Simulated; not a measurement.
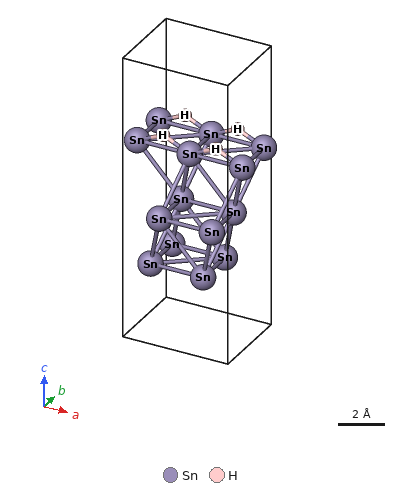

**Figure 1.** The structure as given in the input (ball-and-stick view of the 2 × 2 repeat of the cell, with the vacuum cut short, seen slightly off an axis). An atom can appear more than once, as a periodic image.

# Run report: Sn3H, geometry relaxation (part 1 of 2)

The run: geometry relaxation of Sn3H (slab, 4 atoms in the cell). Method and program: DFT PBEsol, scalar-relativistic, plane waves, PAW, no spin polarisation.

The structure derives from an entry of the Crystallography Open Database. The input holds or restrains some coordinates. Forces given for the steps count only the free coordinates. It belongs to a series of runs on one base structure; here: H over the place (2/4, 0/4) of the surface cell, its height relaxed.

### What the program printed
```
Engine: dft, x86_64-unknown-linux-gnu
Pseudopotentials: kind: paw
Pseudopotential: Sn, paw, valence charge 14, recommended cutoff 420 eV (normal), Sn.paw
Pseudopotential: H, paw, valence charge 1, recommended cutoff 420 eV (normal), H.paw
Functional definition: PBEsol
  exchange = pbesol_x
  correlation = pbesol_c
Crystal: 4 atoms, lattice volume = 237.770 Å³
Basis set: ecut = 420 eV, 4695 PW (Γ), exchange–correlation on 48×48×360 points (8 copies of the dense FFT grid, shifted against one another)
Bands: 26, of which v1, the nominal top of the filled ones, is band 22 counted from 1 (21 counted from 0)
Symmetry: 2 space group operations
Space group: Cm (ITA 8), of the structure as read, at distance tolerance 6.2e-5 Å
k-points: 31 of 100 (time reversal used)
Non-local potential: Sn, projectors of the file, l = 0: 2, l = 1: 2, l = 2: 2, l = 3: 2
Non-local potential: H, projectors of the file, l = 0: 2, l = 1: 1
PAW form: soft (Blöchl's): semilocal exchange-correlation on the pseudo side does not see the compensation charge
PAW frozen core: Sn, regenerated for the run's functional, and the local potential with it (the file was generated under x = pbe(κ = 0.804, μ = 0.2195149727645171), c = pbe(β = 0.06672455060314922))
PAW one-centre angular grid: Sn, 590 points (default); XC on 64 Gauss nodes
PAW one-centre angular grid: H, 110 points (default); XC on 64 Gauss nodes
Initial density: superposition of atomic densities (neutral atoms: chi_scale 0, normalization atom), corrected by the library's trained network
Initial wavefunctions: pseudopotential atomic-orbital guess
Functional: x = pbesol(κ = 0.804, μ = 0.12345679012345678), c = pbesol(β = 0.046)
SCF iter   1: F=—  HF=-17863.009600 eV  |F-HF|=—  |Δ(HF+E_count)|=         —  Δρ=4.34e-3  dr2=1.36e0  ethr=1.77e-3  p=0.039 e·Å  D=2.96e-2 V/Å  ΔV_dip=-0.72 eV  dr2_dipole=4.59e-1  V_vac-E_F(+/−)=3.92/4.64 eV  ⟨swp⟩=9.5  Hψ=4344  notcnv=0
efield: sawtooth ramp at fractional position 0.9439 (placed from the atoms, in the widest stretch of the axis that holds none; the zero of the levels goes with the place), width 0.0400; the density the first Hamiltonian is built on has a dipole p = 0.039 e·Å; the dipole correction subtracts the counter field D = 2.96e-2 V/Å, which shifts the + side's vacuum level by -0.72 eV against the − side's; the planar-averaged density in the ramp window peaks in size at 6.5e-6 e/Å³
preconditioner: auto → LDOS  [metal: Δε(μ)=0.023 eV  Ē_g=18.707 eV  σ=0.100 eV  W_gap=0.13  n_scr=14 (ndim 8)  ℏωp=15.8 eV  f_vac=0.615  D(μ)=2.13/eV (n_scr^D=8)  β→1.0]
SCF iter   2: F=—  HF=-17862.947327 eV  |F-HF|=—  |Δ(HF+E_count)|=   6.23e-2  Δρ=2.20e-3  dr2=2.45e-2  ethr=1.77e-3  p=0.036 e·Å  D=2.73e-2 V/Å  ΔV_dip=-0.67 eV  dr2_dipole=3.79e-3  V_vac-E_F(+/−)=3.69/4.35 eV  ⟨swp⟩=2.2  Hψ=1178  notcnv=0  defer=16
SCF iter   3: F=—  HF=-17862.944372 eV  |F-HF|=—  |Δ(HF+E_count)|=   2.95e-3  Δρ=1.82e-3  dr2=1.79e-2  ethr=5.69e-5  p=0.036 e·Å  D=2.78e-2 V/Å  ΔV_dip=-0.68 eV  dr2_dipole=3.47e-3  V_vac-E_F(+/−)=3.64/4.31 eV  ⟨swp⟩=2.0  Hψ=1580  notcnv=0  defer=16
SCF iter   4: F=—  HF=-17862.940635 eV  |F-HF|=—  |Δ(HF+E_count)|=   3.74e-3  Δρ=2.19e-4  dr2=3.09e-4  ethr=4.16e-5  p=0.036 e·Å  D=2.73e-2 V/Å  ΔV_dip=-0.67 eV  dr2_dipole=1.75e-5  V_vac-E_F(+/−)=3.64/4.30 eV  ⟨swp⟩=2.1  Hψ=1421  notcnv=0  defer=16
SCF iter   5: F=—  HF=-17862.940617 eV  |F-HF|=—  |Δ(HF+E_count)|=   1.75e-5  Δρ=9.53e-5  dr2=4.23e-5  ethr=7.19e-7  p=0.036 e·Å  D=2.73e-2 V/Å  ΔV_dip=-0.67 eV  dr2_dipole=1.91e-9  V_vac-E_F(+/−)=3.64/4.30 eV  ⟨swp⟩=2.4  Hψ=1509  notcnv=0  defer=16
iter 6 did not close the SCF: its close was put off until two iterations running show no level that it waits for move by more than its bar (scf_convergence_deferred on its scf_iter line)
SCF iter   6: F=-17862.940611 eV  HF=-17862.940612 eV  |F-HF|=4.72e-7  |Δ(HF+E_count)|=   5.51e-6  Δρ=2.66e-5  dr2=2.59e-6  ethr=2.33e-8  p=0.036 e·Å  D=2.74e-2 V/Å  ΔV_dip=-0.67 eV  dr2_dipole=6.46e-8  V_vac-E_F(+/−)=3.63/4.30 eV  ⟨swp⟩=18.5  Hψ=9533  notcnv=0
iter 7 did not close the SCF: its close was put off until two iterations running show no level that it waits for move by more than its bar (scf_convergence_deferred on its scf_iter line)
SCF iter   7: F=-17862.940612 eV  HF=-17862.940612 eV  |F-HF|=3.99e-7  |Δ(HF+E_count)|=   8.81e-7  Δρ=7.91e-6  dr2=4.18e-7  ethr=6.02e-9  p=0.036 e·Å  D=2.74e-2 V/Å  ΔV_dip=-0.67 eV  dr2_dipole=1.44e-7  V_vac-E_F(+/−)=3.63/4.30 eV  ⟨swp⟩=11.2  Hψ=7100  notcnv=0
SCF iter   8: F=-17862.940612 eV  HF=-17862.940612 eV  |F-HF|=4.67e-8  |Δ(HF+E_count)|=   1.31e-8  Δρ=2.03e-6  dr2=1.65e-8  ethr=9.73e-10  p=0.036 e·Å  D=2.74e-2 V/Å  ΔV_dip=-0.67 eV  dr2_dipole=2.50e-9  V_vac-E_F(+/−)=3.63/4.31 eV  ⟨swp⟩=9.2  Hψ=6567  notcnv=0
SCF 1 converged in 8 iterations: F = -17862.940612 eV  dr2 = 1.65e-8
  greatest PAW one-centre occupation: 0.992 electrons in one spin orbital (limit 2), on the Sn atom at site 1 (counted from 0), in its partial waves of l = 2
relax step   1: F+E_penalty+E_count = -17862.94061248 eV  Δ(F+E_penalty+E_count) = +0.000e0 eV  max|allowed force component| = 1.810e0 eV/Å  Δτ_max = 0.0000 Å  (8 SCF iters, dr2 threshold 1.00e-5 eV, accepted)
Initial density: handed on by an earlier stage of this run
Initial wavefunctions: those handed on with the density
iter 1 solved again at ethr=1.40e-4 eV; its pass at ethr=3.10e-3 eV (dr2=6.02e-2 eV) is discarded
SCF iter   1: F=—  HF=-17863.292176 eV  |F-HF|=—  |Δ(HF+E_count)|=         —  Δρ=5.43e-3  dr2=6.13e-2  ethr=1.40e-4  p=0.036 e·Å  D=2.74e-2 V/Å  ΔV_dip=-0.67 eV  dr2_dipole=1.31e-3  V_vac-E_F(+/−)=3.61/4.29 eV  ⟨swp⟩=1.4  Hψ=3060  notcnv=0  defer=15
efield: sawtooth ramp at fractional position 0.9439 (handed on by an earlier solve), width 0.0400; the density the first Hamiltonian is built on has a dipole p = 0.036 e·Å; the dipole correction subtracts the counter field D = 2.74e-2 V/Å, which shifts the + side's vacuum level by -0.67 eV against the − side's; the planar-averaged density in the ramp window peaks in size at 7.6e-7 e/Å³
preconditioner: auto → LDOS  [metal: Δε(μ)=0.074 eV  Ē_g=18.726 eV  σ=0.100 eV  W_gap=0.36  n_scr=14 (ndim 8)  ℏωp=15.8 eV  f_vac=0.614  D(μ)=1.29/eV (n_scr^D=6)  β→1.0]
SCF iter   2: F=—  HF=-17863.278337 eV  |F-HF|=—  |Δ(HF+E_count)|=   1.38e-2  Δρ=1.12e-3  dr2=1.12e-2  ethr=1.40e-4  p=0.025 e·Å  D=1.90e-2 V/Å  ΔV_dip=-0.46 eV  dr2_dipole=1.04e-3  V_vac-E_F(+/−)=3.89/4.35 eV  ⟨swp⟩=2.2  Hψ=1119  notcnv=0  defer=15
SCF iter   3: F=—  HF=-17863.277050 eV  |F-HF|=—  |Δ(HF+E_count)|=   1.29e-3  Δρ=5.09e-4  dr2=1.90e-3  ethr=2.61e-5  p=0.033 e·Å  D=2.50e-2 V/Å  ΔV_dip=-0.61 eV  dr2_dipole=2.57e-5  V_vac-E_F(+/−)=3.72/4.33 eV  ⟨swp⟩=2.0  Hψ=1512  notcnv=0  defer=16
SCF iter   4: F=—  HF=-17863.276685 eV  |F-HF|=—  |Δ(HF+E_count)|=   3.65e-4  Δρ=8.50e-5  dr2=3.84e-5  ethr=4.41e-6  p=0.033 e·Å  D=2.49e-2 V/Å  ΔV_dip=-0.61 eV  dr2_dipole=4.32e-6  V_vac-E_F(+/−)=3.74/4.34 eV  ⟨swp⟩=2.1  Hψ=1462  notcnv=0  defer=16
SCF iter   5: F=-17863.276686 eV  HF=-17863.276685 eV  |F-HF|=8.24e-7  |Δ(HF+E_count)|=   2.92e-8  Δρ=2.52e-5  dr2=1.42e-6  ethr=8.94e-8  p=0.033 e·Å  D=2.48e-2 V/Å  ΔV_dip=-0.61 eV  dr2_dipole=1.19e-7  V_vac-E_F(+/−)=3.73/4.34 eV  ⟨swp⟩=18.9  Hψ=9438  notcnv=0
SCF 2 converged in 5 iterations: F = -17863.276686 eV  dr2 = 1.42e-6
relax step   2: F+E_penalty+E_count = -17863.27668586 eV  Δ(F+E_penalty+E_count) = -3.361e-1 eV  max|allowed force component| = 1.539e0 eV/Å  Δτ_max = 0.1950 Å  (5 SCF iters, dr2 threshold 1.00e-4 eV, accepted)
SCF iter   1: F=—  HF=-17863.534556 eV  |F-HF|=—  |Δ(HF+E_count)|=         —  Δρ=4.85e-3  dr2=6.15e-2  ethr=1.43e-3  p=0.033 e·Å  D=2.48e-2 V/Å  ΔV_dip=-0.61 eV  dr2_dipole=4.37e-3  V_vac-E_F(+/−)=3.71/4.32 eV  ⟨swp⟩=3.9  Hψ=1954  notcnv=0  defer=17
efield: sawtooth ramp at fractional position 0.9439 (handed on by an earlier solve), width 0.0400; the density the first Hamiltonian is built on has a dipole p = 0.033 e·Å; the dipole correction subtracts the counter field D = 2.48e-2 V/Å, which shifts the + side's vacuum level by -0.61 eV against the − side's; the planar-averaged density in the ramp window peaks in size at 7.2e-7 e/Å³
preconditioner: auto → LDOS  [insulator: Δε(μ)=0.127 eV  Ē_g=18.716 eV  σ=0.100 eV  W_gap=0.62  n_scr=14 (ndim 8)  ℏωp=15.8 eV  f_vac=0.611  D(μ)=1.51/eV (n_scr^D=8)  ε∞_Penn≈1.7  β→1.0]
SCF iter   2: F=—  HF=-17863.519653 eV  |F-HF|=—  |Δ(HF+E_count)|=   1.49e-2  Δρ=1.01e-3  dr2=5.03e-3  ethr=1.43e-4  p=0.016 e·Å  D=1.19e-2 V/Å  ΔV_dip=-0.29 eV  dr2_dipole=2.38e-4  V_vac-E_F(+/−)=4.03/4.32 eV  ⟨swp⟩=2.1  Hψ=1367  notcnv=0  defer=16
SCF iter   3: F=—  HF=-17863.519301 eV  |F-HF|=—  |Δ(HF+E_count)|=   3.52e-4  Δρ=3.22e-4  dr2=6.36e-4  ethr=1.17e-5  p=0.020 e·Å  D=1.48e-2 V/Å  ΔV_dip=-0.36 eV  dr2_dipole=3.44e-5  V_vac-E_F(+/−)=3.94/4.30 eV  ⟨swp⟩=2.3  Hψ=1536  notcnv=0  defer=16
SCF iter   4: F=—  HF=-17863.519222 eV  |F-HF|=—  |Δ(HF+E_count)|=   7.82e-5  Δρ=1.83e-4  dr2=1.49e-4  ethr=1.48e-6  p=0.019 e·Å  D=1.46e-2 V/Å  ΔV_dip=-0.36 eV  dr2_dipole=3.41e-6  V_vac-E_F(+/−)=3.95/4.31 eV  ⟨swp⟩=2.2  Hψ=1484  notcnv=0  defer=16
SCF iter   5: F=-17863.519174 eV  HF=-17863.519189 eV  |F-HF|=1.48e-5  |Δ(HF+E_count)|=   3.36e-5  Δρ=6.68e-5  dr2=1.74e-5  ethr=2.33e-7  p=0.019 e·Å  D=1.46e-2 V/Å  ΔV_dip=-0.36 eV  dr2_dipole=2.22e-7  V_vac-E_F(+/−)=3.95/4.31 eV  ⟨swp⟩=17.1  Hψ=9089  notcnv=0
SCF 3 converged in 5 iterations: F = -17863.519174 eV  dr2 = 1.74e-5
relax step   3: F+E_penalty+E_count = -17863.51917387 eV  Δ(F+E_penalty+E_count) = -2.425e-1 eV  max|allowed force component| = 9.252e-1 eV/Å  Δτ_max = 0.1950 Å  (5 SCF iters, dr2 threshold 1.00e-4 eV, accepted)
SCF iter   1: F=—  HF=-17863.653603 eV  |F-HF|=—  |Δ(HF+E_count)|=         —  Δρ=4.56e-3  dr2=7.03e-2  ethr=1.50e-3  p=0.019 e·Å  D=1.46e-2 V/Å  ΔV_dip=-0.36 eV  dr2_dipole=7.90e-3  V_vac-E_F(+/−)=3.98/4.34 eV  ⟨swp⟩=4.0  Hψ=1943  notcnv=0  defer=16
efield: sawtooth ramp at fractional position 0.9439 (handed on by an earlier solve), width 0.0400; the density the first Hamiltonian is built on has a dipole p = 0.019 e·Å; the dipole correction subtracts the counter field D = 1.46e-2 V/Å, which shifts the + side's vacuum level by -0.36 eV against the − side's; the planar-averaged density in the ramp window peaks in size at 9.0e-7 e/Å³
preconditioner: auto → LDOS  [metal: Δε(μ)=0.022 eV  Ē_g=18.688 eV  σ=0.100 eV  W_gap=0.12  n_scr=14 (ndim 8)  ℏωp=15.8 eV  f_vac=0.608  D(μ)=2.05/eV (n_scr^D=8)  β→1.0]
SCF iter   2: F=—  HF=-17863.636496 eV  |F-HF|=—  |Δ(HF+E_count)|=   1.71e-2  Δρ=1.05e-3  dr2=9.11e-3  ethr=1.63e-4  p=0.003 e·Å  D=2.16e-3 V/Å  ΔV_dip=-0.05 eV  dr2_dipole=2.88e-3  V_vac-E_F(+/−)=4.30/4.35 eV  ⟨swp⟩=2.0  Hψ=1332  notcnv=0  defer=16
SCF iter   3: F=—  HF=-17863.636537 eV  |F-HF|=—  |Δ(HF+E_count)|=   4.01e-5  Δρ=4.46e-4  dr2=8.94e-4  ethr=2.12e-5  p=0.001 e·Å  D=9.97e-4 V/Å  ΔV_dip=-0.02 eV  dr2_dipole=1.43e-4  V_vac-E_F(+/−)=4.31/4.34 eV  ⟨swp⟩=2.4  Hψ=1244  notcnv=0  defer=16
SCF iter   4: F=—  HF=-17863.636486 eV  |F-HF|=—  |Δ(HF+E_count)|=   5.04e-5  Δρ=3.30e-4  dr2=4.76e-4  ethr=2.08e-6  p=0.001 e·Å  D=4.90e-4 V/Å  ΔV_dip=-0.01 eV  dr2_dipole=5.13e-5  V_vac-E_F(+/−)=4.32/4.34 eV  ⟨swp⟩=2.0  Hψ=1475  notcnv=0  defer=16
SCF iter   5: F=—  HF=-17863.636344 eV  |F-HF|=—  |Δ(HF+E_count)|=   1.42e-4  Δρ=5.26e-5  dr2=6.70e-6  ethr=1.11e-6  p=0.000 e·Å  D=1.09e-4 V/Å  ΔV_dip=-0.00 eV  dr2_dipole=4.44e-7  V_vac-E_F(+/−)=4.33/4.33 eV  ⟨swp⟩=2.0  Hψ=1460  notcnv=0  defer=16
SCF iter   6: F=-17863.636350 eV  HF=-17863.636350 eV  |F-HF|=1.15e-7  |Δ(HF+E_count)|=   5.80e-6  Δρ=1.76e-5  dr2=9.06e-7  ethr=1.56e-8  p=0.000 e·Å  D=1.18e-4 V/Å  ΔV_dip=-0.00 eV  dr2_dipole=5.24e-9  V_vac-E_F(+/−)=4.33/4.33 eV  ⟨swp⟩=19.3  Hψ=8722  notcnv=0
SCF 4 converged in 6 iterations: F = -17863.636350 eV  dr2 = 9.06e-7
  Residual-converged pass: ⟨swp⟩=1.0  Hψ=931  notcnv=0  max |occ|·‖R‖ = 7.1e-9 eV (tolerance 1.0e-8 eV)  dr2=9.06e-7  dr2_onsite=9.37e-8  max |Δocc| = 3.1e-10
  greatest PAW one-centre occupation: 0.992 electrons in one spin orbital (limit 2), on the Sn atom at site 2 (counted from 0), in its partial waves of l = 2
relax step   4: F+E_penalty+E_count = -17863.63635011 eV  Δ(F+E_penalty+E_count) = -1.172e-1 eV  max|allowed force component| = 2.542e-1 eV/Å  Δτ_max = 0.2000 Å  (6 SCF iters, dr2 threshold 1.00e-4 eV, accepted)
SCF iter   1: F=—  HF=-17863.649560 eV  |F-HF|=—  |Δ(HF+E_count)|=         —  Δρ=1.76e-3  dr2=1.17e-2  ethr=2.95e-4  p=0.000 e·Å  D=1.17e-4 V/Å  ΔV_dip=-0.00 eV  dr2_dipole=1.43e-3  V_vac-E_F(+/−)=4.34/4.34 eV  ⟨swp⟩=2.6  Hψ=1663  notcnv=0  defer=16
efield: sawtooth ramp at fractional position 0.9439 (handed on by an earlier solve), width 0.0400; the density the first Hamiltonian is built on has a dipole p = 0.000 e·Å; the dipole correction subtracts the counter field D = 1.17e-4 V/Å, which shifts the + side's vacuum level by -0.00 eV against the − side's; the planar-averaged density in the ramp window peaks in size at 1.1e-6 e/Å³
preconditioner: auto → LDOS  [insulator: Δε(μ)=0.154 eV  Ē_g=18.704 eV  σ=0.100 eV  W_gap=0.50  n_scr=14 (ndim 8)  ℏωp=15.8 eV  f_vac=0.606  D(μ)=2.02/eV (n_scr^D=8)  ε∞_Penn≈1.7  β→1.0]
SCF iter   2: F=—  HF=-17863.646458 eV  |F-HF|=—  |Δ(HF+E_count)|=   3.10e-3  Δρ=3.70e-4  dr2=9.51e-4  ethr=2.71e-5  p=-0.008 e·Å  D=-6.41e-3 V/Å  ΔV_dip=0.16 eV  dr2_dipole=2.98e-4  V_vac-E_F(+/−)=4.50/4.34 eV  ⟨swp⟩=2.0  Hψ=1244  notcnv=0  defer=16
SCF iter   3: F=—  HF=-17863.646630 eV  |F-HF|=—  |Δ(HF+E_count)|=   1.73e-4  Δρ=1.42e-4  dr2=7.52e-5  ethr=2.21e-6  p=-0.009 e·Å  D=-6.79e-3 V/Å  ΔV_dip=0.17 eV  dr2_dipole=6.90e-6  V_vac-E_F(+/−)=4.50/4.34 eV  ⟨swp⟩=2.4  Hψ=1290  notcnv=0  defer=16
SCF iter   4: F=—  HF=-17863.646624 eV  |F-HF|=—  |Δ(HF+E_count)|=   6.80e-6  Δρ=9.22e-5  dr2=3.31e-5  ethr=1.75e-7  p=-0.009 e·Å  D=-7.04e-3 V/Å  ΔV_dip=0.17 eV  dr2_dipole=5.27e-6  V_vac-E_F(+/−)=4.51/4.34 eV  ⟨swp⟩=2.0  Hψ=1464  notcnv=0  defer=16
iter 5 did not close the SCF: its close was put off until two iterations running show no level that it waits for move by more than its bar (scf_convergence_deferred on its scf_iter line)
SCF iter   5: F=-17863.646614 eV  HF=-17863.646613 eV  |F-HF|=1.17e-6  |Δ(HF+E_count)|=   1.04e-5  Δρ=1.43e-5  dr2=4.30e-7  ethr=1.13e-8  p=-0.009 e·Å  D=-7.14e-3 V/Å  ΔV_dip=0.17 eV  dr2_dipole=6.55e-9  V_vac-E_F(+/−)=4.51/4.34 eV  ⟨swp⟩=16.3  Hψ=8773  notcnv=0
iter 6 did not close the SCF: its close was put off until two iterations running show no level that it waits for move by more than its bar (scf_convergence_deferred on its scf_iter line)
SCF iter   6: F=-17863.646615 eV  HF=-17863.646614 eV  |F-HF|=6.74e-8  |Δ(HF+E_count)|=   1.21e-6  Δρ=3.91e-6  dr2=3.58e-8  ethr=9.99e-10  p=-0.009 e·Å  D=-7.13e-3 V/Å  ΔV_dip=0.17 eV  dr2_dipole=2.78e-9  V_vac-E_F(+/−)=4.51/4.34 eV  ⟨swp⟩=11.1  Hψ=6959  notcnv=0
iter 7 did not close the SCF: its close was put off until two iterations running show no level that it waits for move by more than its bar (scf_convergence_deferred on its scf_iter line)
SCF iter   7: F=-17863.646615 eV  HF=-17863.646615 eV  |F-HF|=1.59e-8  |Δ(HF+E_count)|=   7.23e-8  Δρ=1.28e-6  dr2=2.92e-9  ethr=8.33e-11  p=-0.009 e·Å  D=-7.13e-3 V/Å  ΔV_dip=0.17 eV  dr2_dipole=3.70e-12  V_vac-E_F(+/−)=4.51/4.34 eV  ⟨swp⟩=9.2  Hψ=6289  notcnv=0
SCF iter   8: F=-17863.646615 eV  HF=-17863.646615 eV  |F-HF|=1.46e-9  |Δ(HF+E_count)|=   1.54e-8  Δρ=3.41e-7  dr2=3.58e-10  ethr=6.79e-12  p=-0.009 e·Å  D=-7.13e-3 V/Å  ΔV_dip=0.17 eV  dr2_dipole=1.96e-11  V_vac-E_F(+/−)=4.51/4.34 eV  ⟨swp⟩=8.1  Hψ=5511  notcnv=0
SCF 5 converged in 8 iterations: F = -17863.646615 eV  dr2 = 3.58e-10
relax step   5: F+E_penalty+E_count = -17863.64661455 eV  Δ(F+E_penalty+E_count) = -1.026e-2 eV  max|allowed force component| = 1.040e-2 eV/Å  Δτ_max = 0.0850 Å  (8 SCF iters, dr2 threshold 4.88e-6 eV, accepted)
iter 1 solved again at ethr=1.00e-12 eV; its pass at ethr=3.10e-3 eV (dr2=3.61e-10 eV) is discarded
SCF iter   1: F=—  HF=-17863.646614 eV  |F-HF|=—  |Δ(HF+E_count)|=         —  Δρ=3.41e-7  dr2=3.55e-10  ethr=1.00e-12  p=-0.009 e·Å  D=-7.13e-3 V/Å  ΔV_dip=0.17 eV  dr2_dipole=1.92e-11  V_vac-E_F(+/−)=4.51/4.34 eV  ⟨swp⟩=2.5  Hψ=3026  notcnv=0
efield: sawtooth ramp at fractional position 0.9439 (handed on by an earlier solve), width 0.0400; the density the first Hamiltonian is built on has a dipole p = -0.009 e·Å; the dipole correction subtracts the counter field D = -7.13e-3 V/Å, which shifts the + side's vacuum level by +0.17 eV against the − side's; the planar-averaged density in the ramp window peaks in size at 1.3e-6 e/Å³
preconditioner: auto → LDOS  [insulator: Δε(μ)=0.154 eV  Ē_g=18.722 eV  σ=0.100 eV  W_gap=0.52  n_scr=14 (ndim 8)  ℏωp=15.8 eV  f_vac=0.606  D(μ)=2.03/eV (n_scr^D=8)  ε∞_Penn≈1.7  β→1.0]
SCF iter   2: F=-17863.646615 eV  HF=-17863.646615 eV  |F-HF|=2.00e-10  |Δ(HF+E_count)|=   3.97e-7  Δρ=2.79e-7  dr2=4.14e-10  ethr=1.00e-12  p=-0.009 e·Å  D=-7.13e-3 V/Å  ΔV_dip=0.17 eV  dr2_dipole=1.24e-11  V_vac-E_F(+/−)=4.51/4.34 eV  ⟨swp⟩=9.1  Hψ=5259  notcnv=0
SCF 6 converged in 2 iterations: F = -17863.646615 eV  dr2 = 4.14e-10
relax step   6: F+E_penalty+E_count = -17863.64661455 eV  Δ(F+E_penalty+E_count) = +1.382e-10 eV  max|allowed force component| = 1.040e-2 eV/Å  Δτ_max = 0.0000 Å  (2 SCF iters, accepted)
```

Timing: the PBEsol relaxation behind this (4 atoms in its input) took 2.1 min of wall time on one thread of Intel Xeon Platinum 8175M (Skylake/Cascade Lake), with a peak memory of 0.56 GiB. The command was `dft run input.yaml --threads 1 --pin off --max-ram 2560MiB --backend cpu --events-out ev --progress --plain --runs-dir out`. The host was shared, and the program was a development build.
